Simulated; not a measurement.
# Refractive index and extinction of CuI

Marshite (CuI), cubic, space group F4̄3m (No. 216); a = 6.063 Å. The program computed the response with PBE, for independent particles, on a mesh of 6 × 6 × 6 k-points, with Gaussian lines of 0.47 eV full width. The curves follow from the dielectric function.

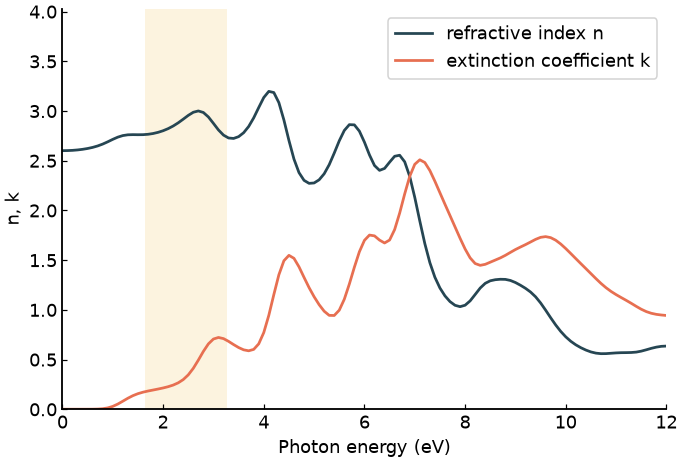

k, which sets how fast the wave dies away, is largest at 7.1 eV (2.51). Past its maximum n falls steeply while k is large: the anomalous dispersion of a strong absorption band. Visible light is shaded.

Small bumps, above all near the onset, can be left over from the k-mesh. Excitons are missing, so measured absorption is stronger near its onset. Local fields are left out too. Two errors of the gap work against each other: PBE as a rule makes it too small, and leaving out spin–orbit coupling, which is sizeable for I, as a rule makes it too large.

Cost of the run (SCF and optical response, PBE, CuI, 2 atoms, k-mesh 6×6×6, cutoff 420 eV, dense mesh 6×6×6): 2.3 s of wall time on 16 threads of Arm Neoverse V2, shared host.
